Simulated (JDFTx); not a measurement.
```
Cu
1.0
     3.66257    0.00000    0.00000
     0.00000    3.66257    0.00000
     0.00000    0.00000    3.66257
Cu
4
Direct
  0.00000 0.00000 0.00000
  0.50000 0.50000 0.00000
  0.50000 0.00000 0.50000
  0.00000 0.50000 0.50000
```

Space group Fm-3m.

The calculation used JDFTx 1.7.0 (patched build), Kohn-Sham DFT of a periodic cell, PBE, PseudoDojo-SR-PBE-0.5-standard.

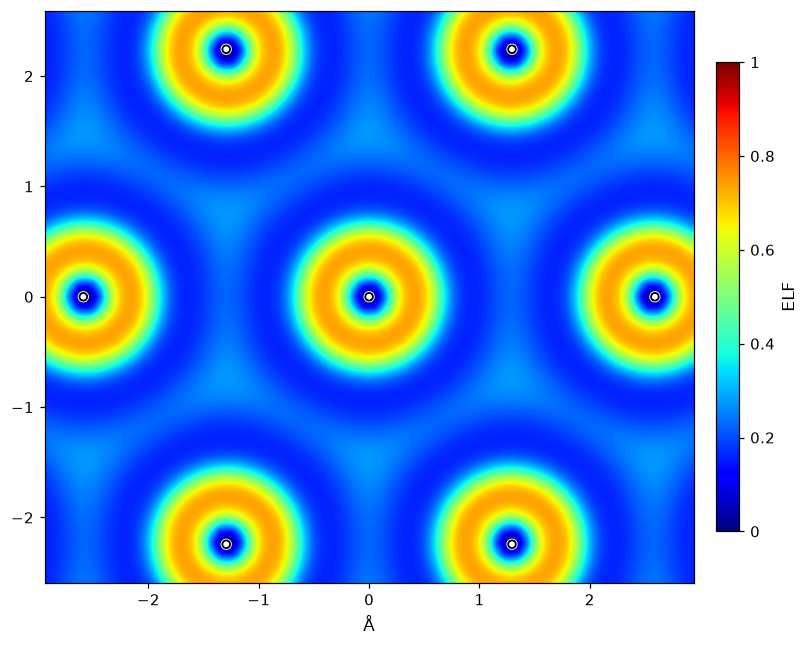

Cu. ELF on the (111) plane of the conventional cell. Circles mark the nuclei in the plane (Cu).

Core electrons are replaced by pseudopotentials, and the valence fields are smoothed inside the atomic spheres.

Question: Interpret the plot.

Answer: The section cuts through Cu sites. Cu–Cu (2.59 Å): the ELF is about 0.20 at the midpoint; no localised pair shows between them. The features right at Cu lie inside the core regions, where the map follows smoothed inner orbitals and isn't to be read closely.

The PBE equation of state behind this took 38 s of wall time on one thread of Arm Neoverse V1. Launch command: `jdftx -c 1 -i Cu.in -o Cu.out`. The host was shared with other jobs.
